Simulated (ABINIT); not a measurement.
**FeS2 (Marcasite): G0W0 on several meshes in ABINIT**

Aim: the GW shift of FeS2 (Marcasite) against the k mesh.

Method: PBE and many-body steps on it, plane waves, in ABINIT 10.8.3.

The database entry behind the starting cell differs from later determinations by our own check (an axis about 0.6 % short against later determinations), so it need not match the best structure at ambient conditions.

### Step 1. The starting structure

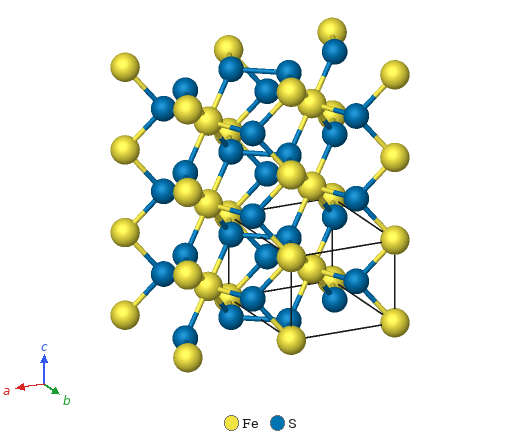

The cell as given, from a free direction (iron yellow, sulfur blue). 2×1×3 cells are drawn. Some periodic images of atoms are drawn too.

The cell and positions come from the Crystallography Open Database and are kept as given unless a step says otherwise.

### Step 2. Empty states on the mesh, 4×2×4 mesh, 231 bands

This step: ABINIT 10.8.3; DFT, PBE, plane waves, norm-conserving pseudopotentials.

The sums over transitions need many empty states on a uniform mesh; this step solves for them.

File run.abi:

```
acell 3*1.0 Angstrom
rprim 
  4.440000000000 0.000000000000 0.000000000000
  0.000000000000 5.390000000000 0.000000000000
  0.000000000000 0.000000000000 3.370000000000
ntypat 2
znucl 26 16
natom 6
typat 1 1 2 2 2 2
xred 
  0.000000000000 0.000000000000 0.000000000000
  0.500000000000 0.500000000000 0.500000000000
  0.203000000000 0.375000000000 0.000000000000
  0.297000000000 0.875000000000 0.500000000000
  0.797000000000 0.625000000000 0.000000000000
  0.703000000000 0.125000000000 0.500000000000
pp_dirpath "pseudos"
pseudos "Fe.upf, S.upf"
ecut 41
ngkpt 4 2 4
nshiftk 1
shiftk 0 0 0
kptopt 1
chksymbreak 0
iscf -2
irdden 1
istwfk *1
nband 231
nbdbuf 20
tolwfr 1e-09
nstep 60
prtvol 0
indata_prefix "in"
outdata_prefix "out"
tmpdata_prefix "tmp"
```

Started as:

```bash
> OMP_NUM_THREADS=1 mpirun -n 8 abinit run.abi > log
```

Numbers of over 12 decimals in the logs are rounded to 6 here.

Output:

```text
.Version 10.8.3 of ABINIT. v10.8.2 released Aug 2026.

 Symmetries : space group Pn n m (# 58); Bravais oP (primitive ortho.)
[... echo of the input left out ...]
== DATASET  1 ==================================================================
-   mpi_nproc: 8, omp_nthreads: 1 (-1 if OMP is not activated)

--- !DatasetInfo
iteration_state: {dtset: 1, }
dimensions: {natom: 6, nkpt: 18, mband: 231, nsppol: 1, nspinor: 1, nspden: 1, mpw: 6852, }
cutoff_energies: {ecut:  41.0, pawecutdg:  -1.0, }
[...]
3.48648    3.49483    3.49729    3.51026    3.51205    3.53561    3.54640    3.54900
   3.59452    3.62541    3.62806    3.63584    3.64042    3.64545    3.64971    3.65366
   3.65573    3.68411    3.69722    3.70148    3.70992    3.74681    3.79956
 prteigrs : prtvol=0 or 1, do not print more k-points.

== END DATASET(S) ==============================================================
================================================================================

 -outvars: echo values of variables after computation  --------
            nband         231
             nkpt          18
          spgroup          58
 [... the other variables as echoed above ...]

 Calculation completed.
```

Elapsed: 3.9 min, on 8 MPI ranks of Intel Xeon Platinum 8488C (Sapphire Rapids), shared host; peak memory 1.2 GiB.

Numbers from this step:

* gap: 0.8286 eV
* k of the valence top: 0.25, 0, 0.25
* k of the conduction bottom: 0, 0.5, 0.5
* least direct gap: 1.171 eV
* k points computed: 18
* lowest point of the top converged band, above the valence top: 85.7308 eV

On this mesh the gap is 0.829 eV.

The density comes from a self-consistent run that is not shown.

### Step 3. Screening, 4×2×4 mesh, 102 bands, screening to 114.3 eV

The RPA dielectric matrix is built and inverted for each q.

This step: RPA screening on PBE, plane waves, norm-conserving pseudopotentials.

Changes to run.abi since step 2:

```diff
@@ -24,10 +24,11 @@
 chksymbreak 0
-iscf -2
-irdden 1
 istwfk *1
-nband 231
-nbdbuf 20
-tolwfr 1e-09
-nstep 60
-prtvol 0
+occopt 1
+irdwfk 1
+optdriver 3
+nband 102
+ecuteps 4.2
+inclvkb 2
+awtr 1
+symchi 1
 indata_prefix "in"
```

Output:

```text
.Version 10.8.3 of ABINIT. v10.8.2 released Aug 2026.

 Symmetries : space group Pn n m (# 58); Bravais oP (primitive ortho.)
[... echo of the input left out ...]
== DATASET  1 ==================================================================
-   mpi_nproc: 8, omp_nthreads: 1 (-1 if OMP is not activated)

--- !DatasetInfo
iteration_state: {dtset: 1, }
dimensions: {natom: 6, nkpt: 18, mband: 102, nsppol: 1, nspinor: 1, nspden: 1, mpw: 6852, }
cutoff_energies: {ecut:  41.0, pawecutdg:  -1.0, }
electrons: {nelect:   5.60000000E+01, charge:   0.00000000E+00, occopt:   1.00000000E+00, tsmear:   1.00000000E-02, }

 SCREENING: Calculation of the susceptibility and dielectric matrices

 Based on a program developped by R.W. Godby, V. Olevano, G. Onida, and L. Reining.
 Incorporated in ABINIT by V. Olevano, G.-M. Rignanese, and M. Torrent.
.Using double precision arithmetic ; gwpc =  8

[... cell and pseudopotentials left out ...]
--------------------------------------------------------------------------------

 ==== K-mesh for the wavefunctions ====
 Number of points in the irreducible wedge :    18
[... list of points left out ...]
 Together with  8 symmetry operations and time-reversal symmetry
 yields    32 points in the full Brillouin Zone.

 ==== Q-mesh for the screening function ====
 Number of points in the irreducible wedge :    18
[... list of points left out ...]
 Together with  8 symmetry operations and time-reversal symmetry
 yields    32 points in the full Brillouin Zone.

 setmesh: FFT mesh size selected  =    40x   48x   32
          total number of points  =        61440

 vcoul_init : cutoff-mode = AUXILIARY_FUNCTION
 q-points for optical limit:   1
     1)      0.000010    0.000020    0.000030

- screening: taking advantage of time-reversal symmetry
- Maximum band index for partially occupied states nbvw = 28
- Remaining bands to be divided among processors   nbcw = 74
- Number of bands treated by each node ~9

 Number of electrons calculated from density =   56.0000; Expected =   56.0000
 average of density, n =  0.102894
 r_s =    1.3239
 omega_plasma =   30.9422 [eV]

 calculating chi0 at frequencies [eV] :
  1    0.000000E+00    0.000000E+00
  2    0.000000E+00    3.094215E+01

--------------------------------------------------------------------------------
  q-point number  1        q = ( 0.000000, 0.000000, 0.000000) [r.l.u.]
--------------------------------------------------------------------------------
[... chi0 elements left out ...]
 For q-point:  0.000010 0.000020 0.000030
  dielectric constant =  19.4029
  dielectric constant without local fields =  20.0868

  Average fulfillment of the sum rule on Im[epsilon] for q-point    1 :     44.74  [%]
[... wings left out ...]
  q-point number  2        q = ( 0.250000, 0.000000, 0.000000) [r.l.u.]
--------------------------------------------------------------------------------
[... chi0 elements left out ...]
  Average fulfillment of the sum rule on Im[epsilon] for q-point    2 :     55.14  [%]

 [... 16 further q-points ...]
```

It took 2.2 min on 8 MPI ranks; peak memory 6.3 GiB.

Numbers from this step:

```yaml
eps_infinity_with_local_fields_on_this_mesh_along_the_program_s_q_direction: 19.40
the_same_without_local_fields: 20.09
plasma_frequency: 30.94 eV
plane_waves_in_the_screening_matrix: 219
```

Local fields lower ε∞ by 3 %. On a Γ-centred mesh this coarse the value itself is usually too large, while a short band sum pulls it down.

### Step 4. 4×2×4

The self-energy is evaluated for the states that the input lists, and the levels follow from it, in one-shot runs by the linearised quasiparticle equation.

This step: G0W0 on PBE, plane waves, norm-conserving pseudopotentials.

Changes to run.abi since step 3:

```diff
@@ -27,8 +27,19 @@
 irdwfk 1
-optdriver 3
+optdriver 4
 nband 102
+gwcalctyp 0
+ecutsigx 41
+symsigma 1
+nkptgw 3
+kptgw 
+  0.2500000000 0.0000000000 0.2500000000
+  0.0000000000 0.5000000000 0.5000000000
+  0.0000000000 0.0000000000 0.0000000000
+bdgw 
+  27 30
+  27 30
+  27 30
 ecuteps 4.2
-inclvkb 2
-awtr 1
-symchi 1
+irdscr 1
+ppmodel 1
 indata_prefix "in"
```

Output:

```text
.Version 10.8.3 of ABINIT. v10.8.2 released Aug 2026.

 Symmetries : space group Pn n m (# 58); Bravais oP (primitive ortho.)
[... echo of the input left out ...]
== DATASET  1 ==================================================================
-   mpi_nproc: 8, omp_nthreads: 1 (-1 if OMP is not activated)

--- !DatasetInfo
iteration_state: {dtset: 1, }
dimensions: {natom: 6, nkpt: 18, mband: 102, nsppol: 1, nspinor: 1, nspden: 1, mpw: 6852, }
cutoff_energies: {ecut:  41.0, pawecutdg:  -1.0, }
electrons: {nelect:   5.60000000E+01, charge:   0.00000000E+00, occopt:   1.00000000E+00, tsmear:   1.00000000E-02, }

 SIGMA: Calculation of the GW corrections

 Based on a program developped by R.W. Godby, V. Olevano, G. Onida, and L. Reining.
 Incorporated in ABINIT by V. Olevano, G.-M. Rignanese, and M. Torrent.
.Using double precision arithmetic ; gwpc =  8

[... cell and pseudopotentials left out ...]
--------------------------------------------------------------------------------

 ==== K-mesh for the wavefunctions ====
 Number of points in the irreducible wedge :    18
[... list of points left out ...]
 Together with  8 symmetry operations and time-reversal symmetry
 yields    32 points in the full Brillouin Zone.

 ==== Q-mesh for screening function ====
 Number of points in the irreducible wedge :    18
[... list of points left out ...]
 Together with  8 symmetry operations and time-reversal symmetry
 yields    32 points in the full Brillouin Zone.

 vcoul_init : cutoff-mode = AUXILIARY_FUNCTION
 q-points for optical limit:   1
     1)      0.000010    0.000020    0.000030
 setmesh: FFT mesh size selected  =    50x   60x   40
          total number of points  =       120000

 Number of electrons calculated from density =   56.0000; Expected =   56.0000
 average of density, n =  0.102894
 r_s =    1.3239
 omega_plasma =   30.9422 [eV]

 === KS Band Gaps ===
  >>>> For spin  1
   Minimum direct gap =   1.1713 [eV], located at k-point      :   0.0000  0.5000  0.5000
   Fundamental gap    =   0.8286 [eV], Top of valence bands at :   0.2500  0.0000  0.2500
                                       Bottom of conduction at :   0.0000  0.5000  0.5000
 SIGMA fundamental parameters:
 PLASMON POLE MODEL  1
 number of plane-waves for SigmaX                 6807
 number of plane-waves for SigmaC and W            219
 number of plane-waves for wavefunctions          6807
 number of bands                                   102
 number of independent spin polarizations            1
 number of spinorial components                      1
 number of k-points in IBZ                          18
 number of q-points in IBZ                          18
 number of symmetry operations                       8
 number of k-points in BZ                           32
 number of q-points in BZ                           32
 number of frequencies for dSigma/dE                 9
 frequency step for dSigma/dE [eV]                0.25
 number of omega for Sigma on real axis              0
 max omega for Sigma on real axis  [eV]           0.00
 zcut for avoiding poles [eV]                     0.10

 EPSILON^-1 parameters (SCR file):
 dimension of the eps^-1 matrix on file            219
 dimension of the eps^-1 matrix used               219
 number of plane-waves for wavefunctions          6807
 number of bands                                   102
 number of q-points in IBZ                          18
 number of frequencies                               2
 number of real frequencies                          1
 number of imag frequencies                          1

 matrix elements of self-energy operator (all in [eV])

 Perturbative Calculation

--- !SelfEnergy_ee
iteration_state: {dtset: 1, }
kpoint     : [   0.250,    0.000,    0.250, ]
spin       : 1
KS_gap     :    1.298
QP_gap     :    1.523
Delta_QP_KS:    0.225
data: !SigmaeeData |
     Band     E0 <VxcDFT>   SigX SigC(E0)      Z dSigC/dE  Sig(E)    E-E0       E
       27   9.233 -24.875 -29.276   5.743   0.722  -0.385 -23.906   0.970  10.203
       28   9.435 -25.348 -29.749   5.784   0.722  -0.384 -24.349   1.000  10.435
       29  10.734 -23.794 -17.869  -4.264   0.737  -0.357 -22.570   1.224  11.958
       30  11.092 -23.729 -18.619  -3.510   0.736  -0.358 -22.551   1.178  12.270

--- !SelfEnergy_ee
iteration_state: {dtset: 1, }
kpoint     : [   0.000,    0.500,    0.500, ]
spin       : 1
KS_gap     :    1.171
QP_gap     :    1.483
Delta_QP_KS:    0.311
data: !SigmaeeData |
     Band     E0 <VxcDFT>   SigX SigC(E0)      Z dSigC/dE  Sig(E)    E-E0       E
       27   9.093 -27.107 -32.630   7.111   0.706  -0.417 -25.987   1.120  10.212
       28   9.093 -27.107 -32.630   7.111   0.706  -0.417 -25.987   1.120  10.212
[...]
--- !SelfEnergy_ee
iteration_state: {dtset: 1, }
kpoint     : [   0.000,    0.000,    0.000, ]
spin       : 1
KS_gap     :    1.658
QP_gap     :    0.981
Delta_QP_KS:   -0.677
data: !SigmaeeData |
     Band     E0 <VxcDFT>   SigX SigC(E0)      Z dSigC/dE  Sig(E)    E-E0       E
[...]
28   8.927 -25.539 -27.685   3.666   0.723  -0.383 -24.440   1.099  10.026
       29  10.585 -13.297  -9.661  -3.102   0.788  -0.268 -12.876   0.422  11.007
       30  10.849 -26.694 -22.250  -2.552   0.724  -0.380 -25.323   1.371  12.220

== END DATASET(S) ==============================================================
================================================================================

 -outvars: echo values of variables after computation  --------
           etotal      0.0000000000E+00
            nband         102
             nkpt          18
          spgroup          58
 [... the other variables as echoed above ...]

 Calculation completed.
```

Run time: 13 s. Hardware: 8 MPI ranks; peak memory 3.1 GiB; 1.8 min of CPU time.

This step gave:

* G0W0 gap on the points computed: 0.5720 eV
* starting gap on the mesh: 0.8286 eV
* k of the valence top: 0.25, 0, 0.25
* k of the conduction bottom: 0, 0, 0
* Z at the valence top: 0.722
* Z at the conduction bottom: 0.788
* least direct G0W0 gap on the computed points: 0.9810 eV

The gap on the mesh goes from 0.83 eV to 0.57 eV, a correction of −0.26 eV.

### Step 5. Empty states on the mesh, 2×2×2 mesh, 112 bands

This step: DFT, PBE, plane waves, norm-conserving pseudopotentials.

Changes to run.abi since step 4:

```diff
@@ -19,3 +19,3 @@
 ecut 41
-ngkpt 4 2 4
+ngkpt 2 2 2
 nshiftk 1
@@ -24,22 +24,10 @@
 chksymbreak 0
+iscf -2
+irdden 1
 istwfk *1
-occopt 1
-irdwfk 1
-optdriver 4
-nband 102
-gwcalctyp 0
-ecutsigx 41
-symsigma 1
-nkptgw 3
-kptgw 
-  0.2500000000 0.0000000000 0.2500000000
-  0.0000000000 0.5000000000 0.5000000000
-  0.0000000000 0.0000000000 0.0000000000
-bdgw 
-  27 30
-  27 30
-  27 30
-ecuteps 4.2
-irdscr 1
-ppmodel 1
+nband 112
+nbdbuf 10
+tolwfr 1e-09
+nstep 60
+prtvol 0
 indata_prefix "in"
```

Output:

```text
.Version 10.8.3 of ABINIT. v10.8.2 released Aug 2026.

 Symmetries : space group Pn n m (# 58); Bravais oP (primitive ortho.)
[... echo of the input left out ...]
== DATASET  1 ==================================================================
-   mpi_nproc: 8, omp_nthreads: 1 (-1 if OMP is not activated)

--- !DatasetInfo
iteration_state: {dtset: 1, }
dimensions: {natom: 6, nkpt: 8, mband: 112, nsppol: 1, nspinor: 1, nspden: 1, mpw: 6852, }
cutoff_energies: {ecut:  41.0, pawecutdg:  -1.0, }
[...]
1.85020    1.85322    1.87916    1.89932    1.90726    1.92738    1.92832    1.97670
   2.00155    2.01318    2.04405    2.04740    2.07193    2.07699    2.08760    2.10886
 prteigrs : prtvol=0 or 1, do not print more k-points.

== END DATASET(S) ==============================================================
================================================================================

 -outvars: echo values of variables after computation  --------
            nband         112
             nkpt           8
          spgroup          58
 [... the other variables as echoed above ...]

 Calculation completed.
```

The job ended after 25 s (8 MPI ranks; peak memory 0.76 GiB; 3.3 min of CPU time).

Numbers from this step:

```yaml
gap: 0.9230 eV
k_of_the_valence_top: 0.5, 0, 0
k_of_the_conduction_bottom: 0, 0.5, 0.5
least_direct_gap: 1.171 eV
k_points_computed: 8
lowest_point_of_the_top_converged_band_above_the_valence_top: 41.94 eV
```

On this mesh the gap is 0.923 eV.

### Step 6. Screening, 2×2×2 mesh, 102 bands, screening to 114.3 eV

This step: RPA screening on PBE, plane waves, norm-conserving pseudopotentials.

Changes to run.abi since step 5:

```diff
@@ -24,10 +24,11 @@
 chksymbreak 0
-iscf -2
-irdden 1
 istwfk *1
-nband 112
-nbdbuf 10
-tolwfr 1e-09
-nstep 60
-prtvol 0
+occopt 1
+irdwfk 1
+optdriver 3
+nband 102
+ecuteps 4.2
+inclvkb 2
+awtr 1
+symchi 1
 indata_prefix "in"
```

Output:

```text
.Version 10.8.3 of ABINIT. v10.8.2 released Aug 2026.

 Symmetries : space group Pn n m (# 58); Bravais oP (primitive ortho.)
[... echo of the input left out ...]
== DATASET  1 ==================================================================
-   mpi_nproc: 8, omp_nthreads: 1 (-1 if OMP is not activated)

--- !DatasetInfo
iteration_state: {dtset: 1, }
dimensions: {natom: 6, nkpt: 8, mband: 102, nsppol: 1, nspinor: 1, nspden: 1, mpw: 6852, }
cutoff_energies: {ecut:  41.0, pawecutdg:  -1.0, }
electrons: {nelect:   5.60000000E+01, charge:   0.00000000E+00, occopt:   1.00000000E+00, tsmear:   1.00000000E-02, }

 SCREENING: Calculation of the susceptibility and dielectric matrices

 Based on a program developped by R.W. Godby, V. Olevano, G. Onida, and L. Reining.
 Incorporated in ABINIT by V. Olevano, G.-M. Rignanese, and M. Torrent.
.Using double precision arithmetic ; gwpc =  8

[... cell and pseudopotentials left out ...]
--------------------------------------------------------------------------------

 ==== K-mesh for the wavefunctions ====
 Number of points in the irreducible wedge :     8
[... list of points left out ...]
 Together with  8 symmetry operations and time-reversal symmetry
 yields     8 points in the full Brillouin Zone.

 ==== Q-mesh for the screening function ====
 Number of points in the irreducible wedge :     8
[... list of points left out ...]
 Together with  8 symmetry operations and time-reversal symmetry
 yields     8 points in the full Brillouin Zone.

 setmesh: FFT mesh size selected  =    40x   48x   32
          total number of points  =        61440

 vcoul_init : cutoff-mode = AUXILIARY_FUNCTION
 q-points for optical limit:   1
     1)      0.000010    0.000020    0.000030

- screening: taking advantage of time-reversal symmetry
- Maximum band index for partially occupied states nbvw = 28
- Remaining bands to be divided among processors   nbcw = 74
- Number of bands treated by each node ~9

 Number of electrons calculated from density =   56.0000; Expected =   56.0000
 average of density, n =  0.102894
 r_s =    1.3239
 omega_plasma =   30.9422 [eV]

 calculating chi0 at frequencies [eV] :
  1    0.000000E+00    0.000000E+00
  2    0.000000E+00    3.094215E+01

--------------------------------------------------------------------------------
  q-point number  1        q = ( 0.000000, 0.000000, 0.000000) [r.l.u.]
--------------------------------------------------------------------------------
[... chi0 elements left out ...]
 For q-point:  0.000010 0.000020 0.000030
  dielectric constant =  18.0604
  dielectric constant without local fields =  18.7705

  Average fulfillment of the sum rule on Im[epsilon] for q-point    1 :     44.71  [%]
[... wings left out ...]
  q-point number  2        q = ( 0.500000, 0.000000, 0.000000) [r.l.u.]
--------------------------------------------------------------------------------
[... chi0 elements left out ...]
  Average fulfillment of the sum rule on Im[epsilon] for q-point    2 :     50.83  [%]

 [... 6 further q-points ...]
```

Wall time 28 s (8 MPI ranks); peak memory 3.3 GiB; 3.8 min of CPU time.

Numbers from this step:

- ε∞ with local fields, on this mesh, along the program's q direction: 18.06
- the same without local fields: 18.77
- plasma frequency: 30.94 eV
- plane waves in the screening matrix: 219

[end of part 1 of 2]

[Paths, hosts, dates, memory and timing lines, banners, echoed tables and standing remarks are left out of the program output.]

[Logs are printed without paths, hosts, clocks, repeated set-up lines and the standing remarks that a program may print on its own settings, such as how far it seeks lower states.]

[Runs of the session that timed out or met a known fault of the program may be left out.]

[Hosts, paths, dates, database ids (printed as entryN), source tags and the programs' standing remarks are cut or masked in the printed files.]

[G0W0 gaps are taken among the corrected bands and points alone; a level outside them can change the order at an edge.]

[Where the unnamed code stands beside ABINIT at settings called matched, ABINIT's density can come from a denser mesh and the files from another edition; pairs whose starting gaps differed by over 0.03 eV were left out, so agreement reads better than it is.]
